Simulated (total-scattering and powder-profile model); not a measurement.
# Li₂TiGeO₅: the same powder, randomly packed and textured

Li₂TiGeO₅ in the tetragonal space group P4/nmm; a = 6.659 Å and c = 4.553 Å (computed by DFT). The lines were simulated for Cu Kα₁ and Kα₂ radiation, once for crystallites that point in all directions alike and once for a sample with a preferred orientation. Lines that stand closer than their width are drawn as one, and each pattern is scaled to its own strongest.

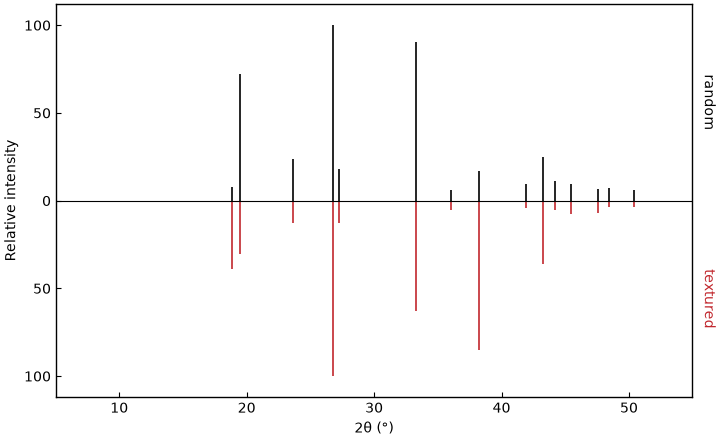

The clearest sign is the peak at 38.2°, (220): 17 % of the strongest in the random powder, 85 % in the textured one. The texture follows the March–Dollase function with parameter 0.5, under 1: crystallites lie mostly with (110) planes parallel to the sample's surface, as plates do, and reflections of planes near to them gain. Positions don't change, so such a pattern still fits the lattice but not the intensities that the structure alone would give. The structure is taken as given: this run doesn't tell whether it is the form that the compound takes at room conditions.
